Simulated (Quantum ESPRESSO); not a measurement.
# TePb (Fm-3m): phonons by level of theory

Wanted: the same phonon run on TePb (Fm-3m) at several levels.

Method: DFT LDA, scalar-relativistic, plane waves, PseudoDojo norm-conserving pseudopotentials, in Quantum ESPRESSO 7.5.

**What experiment says.**

For PbTe, rocksalt (melt-grown single-crystal fragment, about 42 um across, 125 K), “Correlated local dipoles in PbTe” (2017, arxiv:1709.02863) gives, by single-crystal x-ray diffraction: lattice constant a (cubic lattice constant a at 125 K) 6.4397 ± 0.0001 Å.

“Lattice Properties of PbX (X = S, Se, Te): Experimental Studies and ab initio Calculations Including Spin-Orbit Effects” (2008, arxiv:0808.3152) quotes from earlier work for PbTe, rock salt (bulk crystal, 300 K): infrared mode (TO at Gamma) 32 cm⁻¹ [soft, strongly temperature-dependent mode (18 cm-1 at 5 K); room-temperature value not …].

Most raw output is cut from this account.

**1. Set-up**

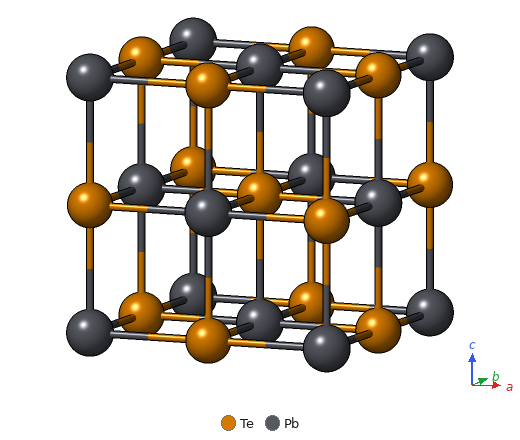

Start, viewed slightly off an axis; tellurium orange, lead dark grey. This picture shows the conventional cell, with its axes. Some periodic images of atoms are drawn too.

Structure file:

```cif
data_structure
_symmetry_space_group_name_H-M 'Fm-3m'
_symmetry_Int_Tables_number 225
_cell_length_a 6.4620
_cell_length_b 6.4620
_cell_length_c 6.4620
_cell_angle_alpha 90.000
_cell_angle_beta 90.000
_cell_angle_gamma 90.000
_cell_volume 269.84
loop_
_atom_site_label
_atom_site_type_symbol
_atom_site_symmetry_multiplicity
_atom_site_Wyckoff_symbol
_atom_site_fract_x
_atom_site_fract_y
_atom_site_fract_z
_atom_site_occupancy
Te1 Te 4 b 0.00000 0.50000 0.00000 1
Pb1 Pb 4 a 0.00000 0.00000 0.00000 1
```

**2. A probe with smearing**

A cheap run with smearing and empty bands tells whether the crystal has a gap, which decides between fixed occupations and smearing later on.

File probe.in:

```
&CONTROL
  calculation = 'scf'
  prefix      = 'x'
  outdir      = './tmp'
  pseudo_dir  = './pseudo'
  tprnfor     = .true.
  tstress     = .true.
  verbosity   = 'high'
/
&SYSTEM
  ibrav       = 2
  celldm(1)   = 12.21141022
  nat         = 2
  ntyp        = 2
  ecutwfc     = 82.0
  occupations = 'smearing'
  smearing    = 'gaussian'
  degauss     = 0.01
/
&ELECTRONS
  conv_thr         = 1.0d-07
  mixing_beta      = 0.7
  electron_maxstep = 100
/
ATOMIC_SPECIES
 Te    127.6000  Te.upf
 Pb    207.2000  Pb.upf
ATOMIC_POSITIONS crystal
 Te     0.500000000   0.500000000   0.500000000
 Pb     0.000000000   0.000000000   0.000000000
K_POINTS automatic
 6 6 6 0 0 0
```

The run is started by

```
$ OMP_NUM_THREADS=1 mpirun -n 4 pw.x -nk 4 -in probe.in > probe.out
```

The job ended after 7 s (4 MPI ranks of Arm Neoverse V1, shared host; 26 s of CPU time).

Numbers from this step:

```yaml
volume_per_atom: 33.73 Å³
pressure: -1.708 GPa
gap_on_the_k_mesh: 0.6554 eV
```

A gap of 0.66 eV opens on this mesh, so the crystal is taken as an insulator; the start stands at -1.7 GPa.

**3. Relaxing the cell and atoms**

The relaxation runs at a cutoff a fifth above that of the response, since stress converges more slowly with the basis than frequencies do. Forces and stress are brought to rest with tight thresholds.

File relax.in:

```
&CONTROL
  calculation   = 'vc-relax'
  prefix        = 'x'
  outdir        = './tmp'
  pseudo_dir    = './pseudo'
  tprnfor       = .true.
  tstress       = .true.
  forc_conv_thr = 2.0d-05
  etot_conv_thr = 1.0d-07
  nstep         = 40
/
&SYSTEM
  ibrav       = 2
  celldm(1)   = 12.21141022
  nat         = 2
  ntyp        = 2
  ecutwfc     = 98
  occupations = 'fixed'
  nbnd        = 17
/
&ELECTRONS
  conv_thr         = 1.0d-11
  mixing_beta      = 0.7
  electron_maxstep = 100
/
&IONS
/
&CELL
  press_conv_thr = 0.2
/
ATOMIC_SPECIES
 Te    127.6000  Te.upf
 Pb    207.2000  Pb.upf
ATOMIC_POSITIONS crystal
 Te     0.500000000   0.500000000   0.500000000
 Pb     0.000000000   0.000000000   0.000000000
K_POINTS automatic
 8 8 8 0 0 0
```

The run is started by

```
$ OMP_NUM_THREADS=1 mpirun -n 4 pw.x -nk 4 -in relax.in > relax.out
```

The job ended after 2.3 min (4 MPI ranks).

The steps of the relaxation:

```
step  energy less that of the first step (eV)  largest force (eV/Å)  pressure (GPa)  volume (Å³)
   1                                   0.0000                0.0000           -1.71        67.46
   2                                  -0.0056                0.0000           -1.35        66.87
   3                                  -0.0114                0.0000           -0.77        66.00
   4                                  -0.0140                0.0000            0.04        64.88
   5                                  -0.0140                0.0000            0.00        64.94
   6                                  -0.0140                0.0000            0.00        64.94
   7                                  -0.0138                0.0000            0.00        64.94
```

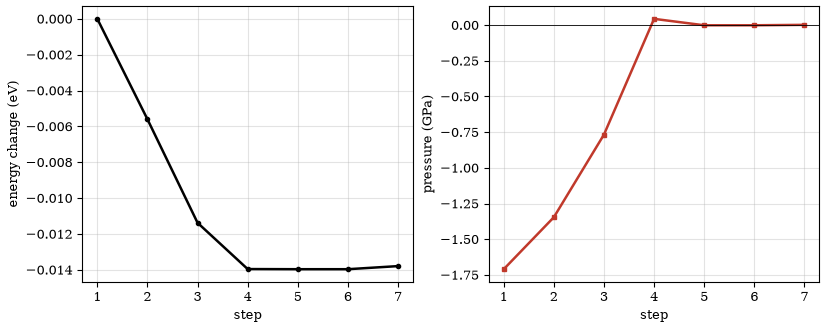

Energy and pressure along the relaxation.

```csv
"conventional cell, symmetrised",before,after,change
a (Å),6.462,6.380,-1.3 %
b (Å),6.462,6.380,-1.3 %
c (Å),6.462,6.380,-1.3 %
volume (Å³/atom),33.73,32.47,-3.7 %
```

Final coordinates:

```cif
data_structure
_symmetry_space_group_name_H-M 'P 1'
_symmetry_Int_Tables_number 1
_cell_length_a 4.5116
_cell_length_b 4.5116
_cell_length_c 4.5116
_cell_angle_alpha 60.000
_cell_angle_beta 60.000
_cell_angle_gamma 60.000
_cell_volume 64.94
loop_
_atom_site_label
_atom_site_type_symbol
_atom_site_fract_x
_atom_site_fract_y
_atom_site_fract_z
_atom_site_occupancy
Te1 Te 0.50000 0.50000 0.50000 1
Pb2 Pb 0.00000 0.00000 0.00000 1
```

The last row of the table of steps is pw.x's closing run on a basis chosen anew for the final cell, so its energy can jump.

Read from the output:

```
volume per atom   : 32.47 Å³
pressure          : 0.002 GPa
gap on the k-mesh : 0.5756 eV
```

The volume changes by -3.7 % from the cell with which this run began.

**4. Ground state**

Perturbation theory inherits every error of the wavefunctions, so the threshold is set near the limit of the arithmetic. With a gap, occupations are fixed, which also allows the response to an electric field.

File scf.in:

```
&CONTROL
  calculation = 'scf'
  prefix      = 'x'
  outdir      = './tmp'
  pseudo_dir  = './pseudo'
  tprnfor     = .true.
  tstress     = .true.
/
&SYSTEM
  ibrav       = 2
  celldm(1)   = 12.05717781
  nat         = 2
  ntyp        = 2
  ecutwfc     = 82.0
  occupations = 'fixed'
  nbnd        = 17
/
&ELECTRONS
  conv_thr         = 1.0d-12
  mixing_beta      = 0.7
  electron_maxstep = 100
/
ATOMIC_SPECIES
 Te    127.6000  Te.upf
 Pb    207.2000  Pb.upf
ATOMIC_POSITIONS crystal
 Te     0.500000000   0.500000000   0.500000000
 Pb     0.000000000   0.000000000   0.000000000
K_POINTS automatic
 8 8 8 0 0 0
```

The run is started by

```
$ OMP_NUM_THREADS=1 mpirun -n 4 pw.x -nk 4 -in scf.in > scf.out
```

The job ended after 19 s (4 MPI ranks; 75 s of CPU time).

This step gave:

```
pressure          : -0.003000 GPa
gap on the k-mesh : 0.5755 eV
```

The cell stands at -0.0030 GPa, close enough for phonons.

**5. Zone-centre response**

At q = 0 one unit cell holds all displacements; symmetry groups them into irreducible representations that are solved one by one. The response to a field gives ε∞ and the Born charges, which polar modes need.

File ph.in:

```
phonons
&INPUTPH
  prefix = 'x'
  outdir = './tmp'
  fildyn = 'g.dyn'
  tr2_ph = 1.0d-18
  epsil  = .true.
/
0.000000000000 0.000000000000 0.000000000000
```

The run is started by

```
$ OMP_NUM_THREADS=1 mpirun -n 4 ph.x -nk 4 -in ph.in > ph.out
```

Run time: 8 min. Hardware: 4 MPI ranks; 32 min of CPU time.

Read from the output:

```
miss of the charge sum rule                                       : 0.05540 e
largest acoustic frequency at the zone centre before the sum rule : 1.07 cm⁻¹
highest optical zone-centre mode (no LO-TO term)                  : 44.88 cm⁻¹
lowest optical zone-centre mode                                   : 44.88 cm⁻¹
mean high-frequency dielectric constant                           : 34.58
largest Born charge in size (third of the trace)                  : 5.901 e
```

Born charge (rows field, columns displacement), before the sum rule (e), principal values of the symmetric part by kind of site:

```
atom  atoms with these values    low  middle   high   mean
 Te1                        1  -5.90   -5.90  -5.90  -5.90
 Pb2                        1   5.85    5.85   5.85   5.85
```

In full for Te1:

```
-5.90  0.00  0.00
 0.00 -5.90  0.00
 0.00  0.00 -5.90
```

High-frequency dielectric tensor:

```
34.58  0.00  0.00
 0.00 34.58  0.00
 0.00  0.00 34.58
```

The acoustic modes at Γ come out as far as 1.1 cm⁻¹ from zero, where they should vanish, a small numerical error; the Born charges miss their sum rule by 0.055 e, too much: mesh or cutoff is short for the field response.

**6. Zone-centre analysis**

A rigid shift of the crystal must cost nothing, but grids and finite bases break this; the acoustic sum rule is imposed before the matrix is diagonalised again. With Born charges the intensities follow, and the static dielectric tensor.

File dynmat.in:

```
&INPUT
  fildyn = 'g.dyn'
  asr    = 'simple'
  fileig = 'dynmat.eig'
  lperm  = .true.
/
```

The run is started by

```
$ dynmat.x -in dynmat.in > dynmat.out
```

Wall time 0.45 s (1 thread).

Read from the output:

- highest optical zone-centre mode (no LO-TO term): 44.84 cm⁻¹
- lowest optical zone-centre mode: 44.84 cm⁻¹
- mean static dielectric constant: 199.3

Unit eigenvectors of the mass-weighted matrix after the sum rule; no LO-TO term. Modes at Γ, with each element's share of the kinetic energy:

```
mode  frequency (cm⁻¹)  symmetry  Te %  Pb %
   1               0.0  acoustic    38    62
   2               0.0  acoustic    38    62
   3               0.0  acoustic    38    62
   4              44.8       T1u    62    38
   5              44.8       T1u    62    38
   6              44.8       T1u    62    38
```

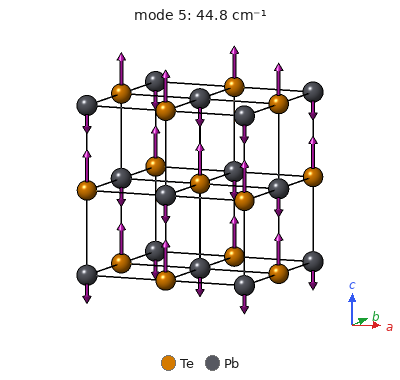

Displacement patterns of mode 5 at Γ; arrows are exaggerated. Some periodic images of atoms are drawn too.

Degenerate modes summed, no LO-TO term. Lines of the infrared spectrum (strongest = 100):

| position (cm⁻¹) | lines merged | label | IR intensity, relative |
| --- | --- | --- | --- |
| 45 | 3 | T1u | 100 |

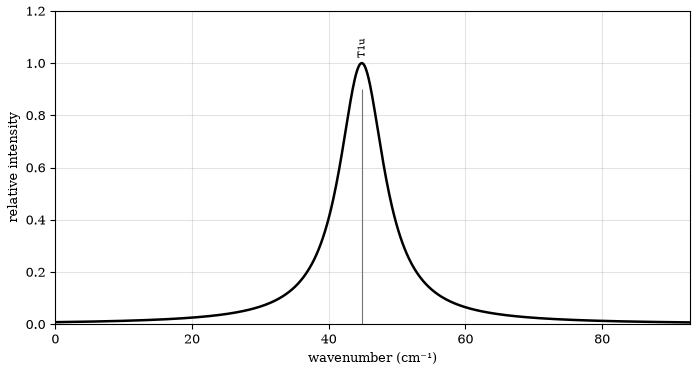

The infrared spectrum, broadened with Lorentzians of width 8 cm⁻¹; bars mark the lines.

Static dielectric tensor (ions relaxed, fixed cell):

```
199.3   0.0   0.0
  0.0 199.3   0.0
  0.0   0.0 199.3
```

The rule moves no optical mode by more than 0.1 cm⁻¹.

**7. The LO-TO splitting (1 0 0)**

A longitudinal polar mode sets up a macroscopic field that stiffens it; the term hangs on the direction from which q goes to zero.

File dynmat.in:

```
&INPUT
  fildyn = 'g.dyn'
  asr    = 'simple'
  fileig = 'dynmat.eig'
  q(1)   = 1.0
  q(2)   = 0.0
  q(3)   = 0.0
/
```

The run is started by

```
$ dynmat.x -in dynmat.in > dynmat.out
```

Run time: 0.45 s. Hardware: 1 thread.

This step gave:

```yaml
highest_mode_moved_by_the_lo_to_term: 107.6 cm⁻¹
```

Zone-centre frequencies as printed; negative means imaginary. Modes:

| mode | frequency (cm⁻¹) |
| --- | --- |
| 1 | 0 |
| 2 | 0 |
| 3 | 0 |
| 4 | 44.84 |
| 5 | 44.84 |
| 6 | 107.6 |

The field moves one mode, from 45 to 108 cm⁻¹; the others stay.

**8. Relaxing the cell and atoms, PBE, PseudoDojo NC**

Each level has its own equilibrium cell, and frequencies belong to that cell.

The potential files change with the level, under the same file names as before.

This step: DFT PBE, scalar-relativistic, plane waves, PseudoDojo norm-conserving pseudopotentials (Quantum ESPRESSO 7.5).

relax.in, as its differences from that of step 3:

```diff
@@ -13,3 +13,3 @@
   ibrav       = 2
-  celldm(1)   = 12.21141022
+  celldm(1)   = 12.05717781
   nat         = 2
```

The run is started by

```
$ OMP_NUM_THREADS=1 mpirun -n 4 pw.x -nk 4 -in relax.in > relax.out
```

It took 2.7 min on 4 MPI ranks; 11 min of CPU time.

Step by step:

| step | energy less that of the first step (eV) | largest force (eV/Å) | pressure (GPa) | volume (Å³) |
| --- | --- | --- | --- | --- |
| 1 | 0.0000 | 0.0000 | 4.14 | 64.94 |
| 2 | -0.0306 | 0.0000 | 3.00 | 66.31 |
| 3 | -0.0539 | 0.0000 | 1.87 | 67.85 |
| 4 | -0.0701 | 0.0000 | 0.38 | 70.21 |
| 5 | -0.0709 | 0.0000 | 0.03 | 70.84 |
| 6 | -0.0709 | 0.0000 | 0.00 | 70.89 |
| 7 | -0.0709 | 0.0000 | 0.00 | 70.89 |
| 8 | -0.0711 | 0.0000 | -0.01 | 70.89 |

```
conventional cell, symmetrised  before  after  change
                         a (Å)   6.380  6.570  +3.0 %
                         b (Å)   6.380  6.570  +3.0 %
                         c (Å)   6.380  6.570  +3.0 %
              volume (Å³/atom)   32.47  35.44  +9.2 %
```

Final coordinates:

```cif
data_structure
_symmetry_space_group_name_H-M 'P 1'
_symmetry_Int_Tables_number 1
_cell_length_a 4.6455
_cell_length_b 4.6455
_cell_length_c 4.6455
_cell_angle_alpha 60.000
_cell_angle_beta 60.000
_cell_angle_gamma 60.000
_cell_volume 70.89
loop_
_atom_site_label
_atom_site_type_symbol
_atom_site_fract_x
_atom_site_fract_y
_atom_site_fract_z
_atom_site_occupancy
Te1 Te 0.50000 0.50000 0.50000 1
Pb2 Pb 0.00000 0.00000 0.00000 1
```

This step gave:

- volume per atom: 35.44 Å³
- pressure: -0.005 GPa
- gap on the k-mesh: 0.8331 eV

The volume changes by +9.2 % from the cell with which this run began.

**9. Self-consistent run for the response, PBE, PseudoDojo NC**

scf.in, as its differences from that of step 4:

```diff
@@ -10,3 +10,3 @@
   ibrav       = 2
-  celldm(1)   = 12.05717781
+  celldm(1)   = 12.41492809
   nat         = 2
```

The run is started by

```
$ OMP_NUM_THREADS=1 mpirun -n 4 pw.x -nk 4 -in scf.in > scf.out
```

Run time: 27 s. Hardware: 4 MPI ranks; 1.8 min of CPU time.

Read from the output:

| Quantity | Value |
| --- | --- |
| pressure | -0.009 GPa |

**10. Zone-centre response, PBE, PseudoDojo NC**

It starts from a fresh copy of the ground state of step 9.

ph.in is that of step 5.

The run is started by

```
$ OMP_NUM_THREADS=1 mpirun -n 4 ph.x -nk 4 -in ph.in > ph.out
```

The job ended after 12 min (4 MPI ranks).

Read from the output:

- miss of the charge sum rule: 0.01958 e
- largest acoustic frequency at the zone centre before the sum rule: -1.02 cm⁻¹
- highest optical zone-centre mode (no LO-TO term): 24.24 cm⁻¹
- lowest optical zone-centre mode: 24.24 cm⁻¹
- mean high-frequency dielectric constant: 26.64
- largest Born charge in size (third of the trace): 5.659 e

Born charge (rows field, columns displacement), before the sum rule (e), principal values of the symmetric part by kind of site:

| atom | atoms with these values | low | middle | high | mean |
| --- | --- | --- | --- | --- | --- |
| Te1 | 1 | -5.66 | -5.66 | -5.66 | -5.66 |
| Pb2 | 1 | 5.64 | 5.64 | 5.64 | 5.64 |

In full for Pb2:

```
5.64 0.00 0.00
0.00 5.64 0.00
0.00 0.00 5.64
```

The acoustic modes at Γ come out as far as 1.0 cm⁻¹ from zero, where they should vanish, a small numerical error; the Born charges miss their sum rule by 0.020 e, which is good.

**11. Zone-centre analysis, PBE, PseudoDojo NC**

File dynmat.in:

```
&INPUT
  fildyn = 'g.dyn'
  asr    = 'simple'
  fileig = 'dynmat.eig'
  lperm  = .true.
/
```

The run is started by

```
$ dynmat.x -in dynmat.in > dynmat.out
```

It took 0.45 s on 1 thread.

Read from the output:

```yaml
mean_static_dielectric_constant: 503.9
```

Unit eigenvectors of the mass-weighted matrix after the sum rule; no LO-TO term. Modes at Γ, with each element's share of the kinetic energy:

| mode | frequency (cm⁻¹) | symmetry | Te % | Pb % |
| --- | --- | --- | --- | --- |
| 1 | 0.0 | acoustic | 38 | 62 |
| 2 | 0.0 | acoustic | 38 | 62 |
| 3 | 0.0 | acoustic | 38 | 62 |
| 4 | 24.2 | T1u | 62 | 38 |
| 5 | 24.2 | T1u | 62 | 38 |
| 6 | 24.2 | T1u | 62 | 38 |

With PBE and PseudoDojo NC the highest optical mode lies at 24 cm⁻¹, -45.9 % from the first level, in a cell 9.2 % larger.

**12. Check by a frozen phonon, PBE, PseudoDojo NC**

The atoms are moved along one mode, by 0.015 Å at most in any Cartesian component, and the restoring forces give its frequency without the response code: a check of the response kernel of this functional.

File frozen.in:

```
&CONTROL
  calculation = 'scf'
  prefix      = 'x'
  outdir      = './tmp'
  pseudo_dir  = './pseudo'
  tprnfor     = .true.
/
&SYSTEM
  ibrav       = 2
  celldm(1)   = 12.41492809
  nat         = 2
  ntyp        = 2
  ecutwfc     = 82.0
  occupations = 'fixed'
  nbnd        = 17
/
&ELECTRONS
  conv_thr         = 1.0d-11
  mixing_beta      = 0.7
  electron_maxstep = 100
/
ATOMIC_SPECIES
 Te    127.6000  Te.upf
 Pb    207.2000  Pb.upf
ATOMIC_POSITIONS crystal
 Te     0.497716790   0.502283210   0.497716790
 Pb     0.001406157  -0.001406157   0.001406157
K_POINTS automatic
 8 8 8 0 0 0
```

The run is started by

```
$ OMP_NUM_THREADS=1 mpirun -n 4 pw.x -nk 4 -in frozen.in > frozen.out
```

Run time: 49 s. Hardware: 4 MPI ranks; 3.3 min of CPU time.

This step gave:

| Quantity | Value |
| --- | --- |
| gap on the k-mesh | 0.8358 eV |
| frequency from the forces | 24.8 cm⁻¹ |
| frequency from linear response | 24.2 cm⁻¹ |

The forces give 24.8 cm⁻¹ against 24.2 cm⁻¹ from linear response after the sum rule.

**13. Relaxing the cell and atoms, PBE+D3(BJ), GBRV ultrasoft**

The potential files change with the level, under the same file names as before.

This step: DFT PBE+D3(BJ), scalar-relativistic, plane waves, GBRV ultrasoft pseudopotentials (Quantum ESPRESSO 7.5).

relax.in, as its differences from that of step 8:

```diff
@@ -12,9 +12,13 @@
 &SYSTEM
-  ibrav       = 2
-  celldm(1)   = 12.05717781
-  nat         = 2
-  ntyp        = 2
-  ecutwfc     = 98
-  occupations = 'fixed'
-  nbnd        = 17
+  ibrav           = 2
+  celldm(1)       = 12.05717781
+  nat             = 2
+  ntyp            = 2
+  ecutwfc         = 48
+  ecutrho         = 288.0
+  occupations     = 'fixed'
+  nbnd            = 12
+  vdw_corr        = 'grimme-d3'
+  dftd3_version   = 4
+  dftd3_threebody = .false.
 /
```

The run is started by

```
$ OMP_NUM_THREADS=1 mpirun -n 4 pw.x -nk 4 -in relax.in > relax.out
```

It took 54 s on 4 MPI ranks; 3.6 min of CPU time.

Step by step:

| step | energy less that of the first step (eV) | largest force (eV/Å) | pressure (GPa) | volume (Å³) |
| --- | --- | --- | --- | --- |
| 1 | 0.0000 | 0.0000 | 1.79 | 64.94 |
| 2 | -0.0058 | 0.0000 | 1.33 | 65.53 |
| 3 | -0.0103 | 0.0000 | 0.84 | 66.19 |
| 4 | -0.0133 | 0.0000 | 0.16 | 67.19 |
| 5 | -0.0135 | 0.0000 | 0.01 | 67.42 |
| 6 | -0.0135 | 0.0000 | 0.00 | 67.43 |
| 7 | -0.0141 | 0.0000 | 0.00 | 67.43 |

```
conventional cell, symmetrised  before  after  change
                         a (Å)   6.380  6.461  +1.3 %
                         b (Å)   6.380  6.461  +1.3 %
                         c (Å)   6.380  6.461  +1.3 %
              volume (Å³/atom)   32.47  33.71  +3.8 %
```

Final coordinates:

```
Te Pb
1.0
    -3.23051    0.00000    3.23051
     0.00000    3.23051    3.23051
    -3.23051    3.23051    0.00000
Te Pb
1 1
Cartesian
  -3.2305 3.2305 3.2305
  0.0000 0.0000 0.0000
```

This step gave:

| Property | Result |
| --- | --- |
| volume per atom | 33.71 Å³ |
| pressure | 0.004 GPa |
| gap on the k-mesh | 0.7044 eV |

The volume changes by +3.8 % from the cell with which this run began.

**14. Ground state, PBE+D3(BJ), GBRV ultrasoft**

scf.in, as its differences from that of step 9:

```diff
@@ -9,9 +9,13 @@
 &SYSTEM
-  ibrav       = 2
-  celldm(1)   = 12.41492809
-  nat         = 2
-  ntyp        = 2
-  ecutwfc     = 82.0
-  occupations = 'fixed'
-  nbnd        = 17
+  ibrav           = 2
+  celldm(1)       = 12.20954217
+  nat             = 2
+  ntyp            = 2
+  ecutwfc         = 40.0
+  ecutrho         = 240.0
+  occupations     = 'fixed'
+  nbnd            = 12
+  vdw_corr        = 'grimme-d3'
+  dftd3_version   = 4
+  dftd3_threebody = .false.
 /
```

The run is started by

```
$ OMP_NUM_THREADS=1 mpirun -n 4 pw.x -nk 4 -in scf.in > scf.out
```

The job ended after 8.2 s (4 MPI ranks; 33 s of CPU time).

This step gave:

```
pressure          : 0.034 GPa
gap on the k-mesh : 0.7045 eV
```

**15. Hessian of the dispersion term, PBE+D3(BJ), GBRV ultrasoft**

The dispersion term is no part of the electronic response, so its second derivatives are made apart and read by ph.x.

File d3hess.in:

```
&INPUT
  prefix = 'x'
  outdir = './tmp'
  step   = 0.001
/
```

The run is started by

```
$ d3hess.x -in d3hess.in > d3hess.out
```

The job ended after 1.6 s (1 thread).

**16. Linear response at Γ, PBE+D3(BJ), GBRV ultrasoft**

It starts from a fresh copy of the ground state of step 14.

ph.in is that of step 10.

The run is started by

```
$ OMP_NUM_THREADS=1 mpirun -n 4 ph.x -nk 4 -in ph.in > ph.out
```

Run time: 2.4 min. Hardware: 4 MPI ranks.

Numbers from this step:

- miss of the charge sum rule: 0.04082 e
- largest acoustic frequency at the zone centre before the sum rule: 0.43 cm⁻¹
- highest optical zone-centre mode (no LO-TO term): 44.12 cm⁻¹
- lowest optical zone-centre mode: 44.12 cm⁻¹
- mean high-frequency dielectric constant: 30.23
- largest Born charge in size (third of the trace): 5.815 e

Born charge (rows field, columns displacement), before the sum rule (e), principal values of the symmetric part by kind of site:

```
atom  atoms with these values    low  middle   high   mean
 Te1                        1  -5.81   -5.81  -5.81  -5.81
 Pb2                        1   5.77    5.77   5.77   5.77
```

In full for Pb2:

```
5.77 0.00 0.00
0.00 5.77 0.00
0.00 0.00 5.77
```

The acoustic modes at Γ come out as far as 0.4 cm⁻¹ from zero, where they should vanish, a small numerical error; the Born charges miss their sum rule by 0.041 e, which is fair.

(Continued in part 2 of 3.)

[Host names and launcher messages were left out of these logs when they were recorded.]

[Logs are printed without paths, hosts, clocks, repeated set-up lines and the standing remarks that a program may print on its own settings, such as how far it seeks lower states.]

[Hosts, paths, dates, database ids (printed as entryN), source tags and the programs' standing remarks are cut or masked in the printed files.]
